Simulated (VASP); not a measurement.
# CoSi: structure and properties in VASP, part 6 of 6

Wanted: the relaxed cell of CoSi and its properties. The start is a cell from a database of measured crystal structures.

VASP 6.6.1; r2SCAN, spin-polarised from a ferromagnetic start; plane waves and PAW (Co, Si).

Still holding for the runs below: The k-mesh is coarse for a metal.

So far. Step 13 (Volume scan with r2SCAN (run 6)): The run ends at a pressure of -9.11 GPa, with forces up to 0.083 eV/Å. Step 14 (Volume scan with r2SCAN (run 7)): The pressure falls from -9.11 to -12.92 GPa. The parabola predicted -12.80 GPa, +0.12 GPa off.

The database entry behind the starting cell differs from later determinations by our own check (0.1 to 0.3 % short, probably kX units), so it need not match the best structure at ambient conditions.

## Step 15: Side by side

Times are for 4 MPI ranks of Intel Xeon Platinum 8375C at 2.90GHz (Ice Lake), shared host. The runs compared:

```tsv
no.	volume scale	energy above the lowest point (meV/atom)	pressure (GPa)	time	memory (GiB)
1	0.94	35.23	17.93	59 s	0.79
2	0.96	15.35	11.25	66 s	0.77
3	0.98	3.93	5.282	58 s	0.77
4	1	0	-0.07158	80 s	0.84
5	1.02	2.69	-4.847	75 s	0.85
6	1.04	11.31	-9.108	75 s	0.85
7	1.06	25.28	-12.92	84 s	0.84
```

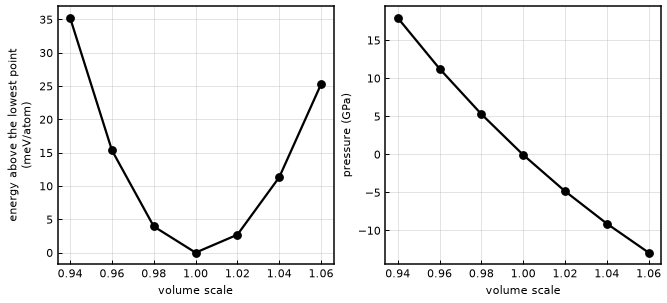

The series as plots.

## Step 16: Fit for r2SCAN

This step: Birch-Murnaghan fit, r2SCAN; plane waves and PAW (VASP 6.6.1).

No new run; the numbers come from the runs before.

This step gave:

```yaml
pressure_derivative_of_the_bulk_modulus: 4.801
r_m_s_error_of_the_fit: 1.39e-5 eV/atom
minimum_inside_the_sampled_range: yes
bulk_modulus: 251.7 GPa
equilibrium_volume_of_the_fit: 10.53 Å³/atom
```

Table of energy above the fitted minimum by volume:

```tsv
volume (Å³/atom)	energy above the fitted minimum (eV/atom)
9.886	0.0353
10.097	0.0154
10.307	0.00397
10.517	4.0e-5
10.728	0.00273
10.938	0.0114
11.148	0.0253
```

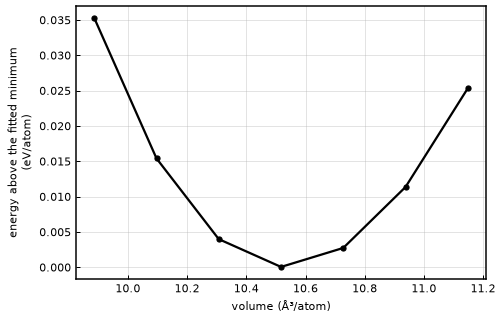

Energy above the fitted minimum against volume.

The fitted volume lies +0.15 % from the relaxed one. At a finite cutoff and mesh the minimum of the energy and the zero of the stress don't quite coincide, and the relaxation stops at a threshold. The atoms bear forces along the scan, since they were held; freeing them would lower the modulus.

## Step 17: Total energy, forces and stress (r2SCAN), changed input

This step: r2SCAN, spin-polarised from a ferromagnetic start; plane waves and PAW (Co, Si) (VASP 6.6.1).

A single point gives energy, forces and stress at these settings. Some settings are moved from the usual, to see what they do.

Contents of INCAR:

```
SYSTEM = CoSi
PREC = Single
ENCUT = 400
EDIFF = 1E-06
NELM = 100
ISMEAR = 0
SIGMA = 0.05
LREAL = .FALSE.
ALGO = Normal
METAGGA = R2SCAN
LASPH = .TRUE.
NBANDS = 43
ISPIN = 2
MAGMOM = 2 2 2 2 0 0 0 0
LMAXMIX = 4
LORBIT = 11
LWAVE = .FALSE.
LCHARG = .FALSE.
KPAR = 4
ISIF = 2
```

Contents of POSCAR:

```
CoSi
1.0
    4.3819223928      0.0000000000      0.0000000000
    0.0000000000      4.3819223928      0.0000000000
    0.0000000000      0.0000000000      4.3819223928
Co Si
4 4
Direct
    0.1457834734      0.1457834734      0.1457834734
    0.3542165266      0.8542165266      0.6457834734
    0.6457834734      0.3542165266      0.8542165266
    0.8542165266      0.6457834734      0.3542165266
    0.8436127165      0.8436127165      0.8436127165
    0.6563872835      0.1563872835      0.3436127165
    0.3436127165      0.6563872835      0.1563872835
    0.1563872835      0.3436127165      0.6563872835
```

Contents of KPOINTS:

```
Automatic mesh
0
Gamma
3 3 3
0 0 0
```

The projector-augmented-wave data sets are Co and Si (PBE family, release 64).

On the command line:

```console
> mpirun -np 4 vasp_std
```

The log of the run:

```text
[... set-up lines as in an earlier step ...]
 entering main loop
       N       E                     dE             d eps       ncg     rms          rms(c)
DAV:   1     0.288628905379E+03    0.28863E+03   -0.18422E+04   688   0.118E+03
DAV:   2    -0.741548801780E+02   -0.36278E+03   -0.33521E+03   688   0.297E+02
DAV:   3    -0.102405139354E+03   -0.28250E+02   -0.26347E+02   785   0.983E+01
DAV:   4    -0.103226723166E+03   -0.82158E+00   -0.81677E+00   797   0.163E+01
DAV:   5    -0.103255331870E+03   -0.28609E-01   -0.28588E-01   909   0.274E+00    0.337E+01
DAV:   7    -0.915269357775E+02    0.12573E+02   -0.32414E+01   792   0.858E+01    0.893E+00
DAV:   8    -0.920561299150E+02   -0.52919E+00   -0.30402E+00   936   0.107E+01    0.499E+00
DAV:   9    -0.920032461287E+02    0.52884E-01   -0.31912E-01   936   0.652E+00    0.213E+00
DAV:  10    -0.920099821477E+02   -0.67360E-02   -0.74964E-02   914   0.279E+00    0.706E-01
DAV:  11    -0.920107806405E+02   -0.79849E-03   -0.79192E-03  1068   0.110E+00    0.309E-01
DAV:  12    -0.920116911408E+02   -0.91050E-03   -0.20825E-03   880   0.548E-01    0.138E-01
DAV:  13    -0.920117513323E+02   -0.60192E-04   -0.45566E-04  1042   0.222E-01    0.654E-02
DAV:  14    -0.920118016661E+02   -0.50334E-04   -0.10564E-04   791   0.121E-01    0.298E-02
DAV:  15    -0.920118141669E+02   -0.12501E-04   -0.11679E-05   906   0.306E-02    0.745E-03
DAV:  16    -0.920118152574E+02   -0.10905E-05   -0.22221E-06   490   0.162E-02    0.222E-03
DAV:  17    -0.920118154186E+02   -0.16118E-06   -0.36211E-07   389   0.416E-03
   1 F= -.92011815E+02 E0= -.92010387E+02  d E =-.285669E-02  mag=     0.0002
```

It took 39 s on 4 MPI ranks of Intel Xeon Platinum 8375C at 2.90GHz (Ice Lake), shared host; peak memory 0.56 GiB.

From OUTCAR (step 17):

```text
   k-points           NKPTS =      4   k-points in BZ     NKDIM =      4   number of bands    NBANDS=     43

   NELECT =      52.0000    total number of electrons

 E-fermi :  12.5646

 spin component 1
 k-point     1 :       0.0000    0.0000    0.0000
  band No.  band energies     occupation
    ...
     23      11.6697      1.00000
     24      11.6697      1.00000
     25      12.5492      0.66832
     26      12.5492      0.66832
     27      12.5492      0.66832
     28      15.4127      0.00000
     29      15.4127      0.00000
     30      15.4127      0.00000
     31      15.6931      0.00000
     32      15.6931      0.00000
    ...

 k-point     2 :       0.3333    0.0000    0.0000
  band No.  band energies     occupation
    ...
     22      11.5000      1.00000
     23      11.7283      1.00000
     24      11.8376      1.00000
     25      12.1141      1.00000
     26      12.2416      1.00000
     27      13.4799      0.00000
     28      14.0846      0.00000
     29      14.3323      0.00000
     30      14.4754      0.00000
     31      15.7719      0.00000
    ...

  Total       -0.0540099     -0.0540099     -0.0540099      0.0000000      0.0000000      0.0000000
  in kB       -1.0284665     -1.0284665     -1.0284665      0.0000000      0.0000000      0.0000000
  external PRESSURE =      -1.0284665 kB  Pullay stress =       0.0000000 kB

 POSITION                                       TOTAL-FORCE (eV/Angst)
 -----------------------------------------------------------------------------------
      0.63881      0.63881      0.63881         0.016985      0.016985      0.016985
      1.55215      3.74311      2.82977        -0.016985     -0.016985      0.016985
      2.82977      1.55215      3.74311         0.016985     -0.016985     -0.016985
      3.74311      2.82977      1.55215        -0.016985      0.016985     -0.016985
      3.69665      3.69665      3.69665         0.014307      0.014307      0.014307
      2.87624      0.68528      1.50568        -0.014307     -0.014307      0.014307
      1.50568      2.87624      0.68528         0.014307     -0.014307     -0.014307
      0.68528      1.50568      2.87624        -0.014307      0.014307     -0.014307
 -----------------------------------------------------------------------------------
    total drift:                                0.000012     -0.000026     -0.000000

  FREE ENERGIE OF THE ION-ELECTRON SYSTEM (eV)
  ---------------------------------------------------
  free  energy   TOTEN  =       -92.0118154186 eV

  energy  without entropy=      -92.0089587250  energy(sigma->0) =      -92.01038707

 magnetization (x)
# of ion       s       p       d       tot
------------------------------------------
    1        0.000  -0.000   0.000   0.000
    2        0.000  -0.000   0.000   0.000
    3        0.000  -0.000   0.000   0.000
    4        0.000  -0.000   0.000   0.000
    5       -0.000  -0.000   0.000  -0.000
    6       -0.000  -0.000   0.000  -0.000
    7       -0.000  -0.000   0.000  -0.000
    8       -0.000  -0.000   0.000  -0.000
--------------------------------------------------
tot          0.000  -0.000   0.001   0.000

[... 6 parts as in an earlier step ...]

[... 11 further parts left out ...]
```

The run converged; its settings lie outside those of the reference runs, so its numbers are set aside.

Against the sound run on this cell (volume scan with r2SCAN) the energy at zero smearing moves by -6.2 meV an atom and the pressure by -0.03 GPa.

Settings moved from the usual: k-mesh = 3×3×3 and PREC = Single.

The mesh holds 4 irreducible points against 11. PREC = Single changes the FFT grids.

## Step 18: Results

* relaxed volume: 10.52 Å³/atom
* relaxed conventional cell a, b, c: 4.382, 4.382, 4.382 Å
* space group after relaxing, within 0.02 Å: P2_13 (No. 198)
* moment of the cell (8×8×8 mesh): 0 μB
* band gap: none, a metal
* DOS at the Fermi level: 1.06 states/eV/cell
* largest field gradient Vzz: -24.66 V/Å² on Si5
* bulk modulus from the fit: 252 GPa
* volume from the fit: 10.5 Å³/atom

With r2SCAN, CoSi relaxes to 10.52 Å³/atom in space group P2_13, comes out as a metal, loses the moments it was started with and has a bulk modulus of 252 GPa at fixed shape and positions, an upper bound. Against the listed cell the volume lies -3.7 %. Bands along the symmetry lines (r2SCAN): Of the bands kept, 2 cross the Fermi level on this path. Only the typed magnetic starts were tried, so the magnetic ground state may differ and with it the other results. No search among competing phases was made, and a listed structure need not be the one stable at ambient conditions. All values are for a static lattice at zero temperature.

[Lines on the potential files, build, host, timing and source positions are cut from VASP's logs without a mark.]

[Logs are printed without paths, hosts, clocks, repeated set-up lines and the standing remarks that a program may print on its own settings, such as how far it seeks lower states.]

[Hosts, paths, dates, database ids (printed as entryN), source tags and the programs' standing remarks are cut or masked in the printed files.]

[A measured line is paired with the nearest computed mode of its activity, which favours agreement.]

[In band tables of VASP the shares of atoms and orbitals are scaled to a sum of 1 inside the atoms' spheres.]
